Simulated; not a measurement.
# FeBiO4: what a guessed cell relaxes into

Aim: relax a trial structure of FeBiO4 and see where it ends.

Method: DFT PBE, scalar-relativistic, plane waves, PAW.

## Step 1: The structure to begin with

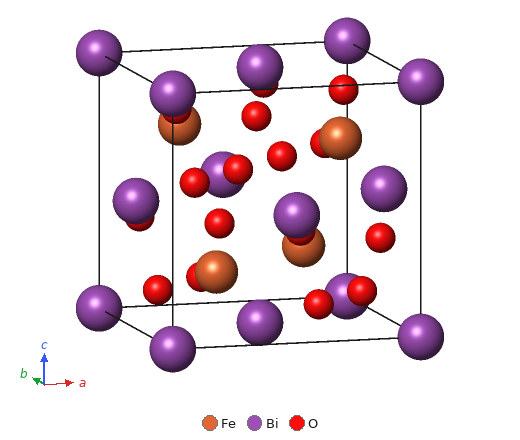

The starting structure, seen slightly off an axis (iron orange, bismuth purple, oxygen red). Atoms on the faces are drawn again on the opposite ones. The cell drawn here is the conventional one.

Structure file:

```
CELL_PARAMETERS angstrom
0.00000 3.35596 3.35596
3.35596 0.00000 3.35596
3.35596 3.35596 0.00000
ATOMIC_POSITIONS crystal
Fe 0.75000 0.75000 0.75000
Bi 0.00000 0.00000 0.00000
O 0.87697 0.37434 0.37434
O 0.37434 0.37434 0.37434
O 0.37434 0.87697 0.37434
O 0.37434 0.37434 0.87697
```

The cell is invented: species swapped into a database cell of LuCdNi4 (F-43m, No. 216), with Fe on the Lu sites, Bi on the Cd sites and O on the Ni sites. The dimensions are guesses.

## Step 2: A first look at the guess

input.yaml reads:

```yaml
crystal:
  lattice:
    - [0.0, 3.35595889, 3.35595889]
    - [3.35595889, 0.0, 3.35595889]
    - [3.35595889, 3.35595889, 0.0]
  atoms:
    - { symbol: Fe, position: [0.75, 0.75, 0.75], spin: 4.0 }
    - { symbol: Bi, position: [0.0, 0.0, 0.0] }
    - { symbol: O, position: [0.87697402, 0.37434199, 0.37434199] }
    - { symbol: O, position: [0.37434199, 0.37434199, 0.37434199] }
    - { symbol: O, position: [0.37434199, 0.87697402, 0.37434199] }
    - { symbol: O, position: [0.37434199, 0.37434199, 0.87697402] }
basis:
  ecutwfc: 420
kpoints:
  mp_grid: { grid: [4, 4, 4] }
hamiltonian:
  xc: pbe
scf:
  occupations: { method: gaussian, width: 0.1 }
  lower_state_search: "off"
output:
  forces: true
  stress: true
  eigenvalues: true
  populations: true
magnetization:
  spin_polarized: true
```

Started as:

```sh
> dft run input.yaml --threads 1 --pin off --max-ram 2560MiB --backend cpu --events-out ev --progress --plain --runs-dir out
```

The program printed, cut to the lines that bear on the results:

```text
[...]
SCF converged after 26 iterations
an eigenvalue changed by more than its tolerance at an iteration that met the thresholds in force, so the SCF went on 1 time: the last check found none over its tolerance
Magnetization: 2.5068 μB (28.7534 up, 26.2466 down)
Absolute magnetization: 4.6058 μB (∫|ρ↑−ρ↓|, with the PAW one-centre terms)
Spin contamination: 1.2306 ħ² per cell (⟨S²⟩ above its minimum at these occupations)
[...]
  atom   4  O      0.01806107     0.01806107     0.01806107
  atom   5  O     -0.01806107     0.01806107    -0.01806107
  atom   6  O     -0.01806107    -0.01806107     0.01806107
[...]
--- Stress (GPa, compression-positive) ---
       -9.688979      -0.000000       0.000000
        0.000000      -9.688979      -0.000000
       -0.000000      -0.000000      -9.688979
  P = ⅓ Tr σ = -9.6890 GPa (-96.890 kbar)
--- Band table (eV; the first three rows and the last of 16) ---
[...]
--- Löwdin populations: 6 sites ---
  site symbol       q [e]    m [muB]
     0     Fe     15.0013     3.2545
     1     Bi     13.8916    -0.1626
     2      O      6.4691    -0.1427
     3      O      6.4691    -0.1427
     4      O      6.4691    -0.1427
     5      O      6.4691    -0.1427
  spilling = 0.004194 (of n_electrons = 55.000000)
```

Run time: 11 s. Hardware: 1 thread of Intel Xeon Platinum 8259CL at 2.50GHz (Skylake/Cascade Lake), shared host; peak memory 0.4 GiB.

Per atom:

| atom | moment in the atom's sphere (μB) | Löwdin electrons |
| --- | --- | --- |
| Fe1 | 3.21 | 15.00 |
| Bi2 | -0.07 | 13.89 |
| O3 | -0.14 | 6.47 |
| O4 | -0.14 | 6.47 |
| O5 | -0.14 | 6.47 |
| O6 | -0.14 | 6.47 |

The Löwdin counts miss 0.23 of the 55 electrons, which the atomic orbitals do not span, so they are no charges.

The probe gives pressure -9.7 GPa, largest force 0.03 eV/Å, gap on this mesh none (metal). A cheap, loose relaxation comes first.

(Continued in part 2 of 4.)
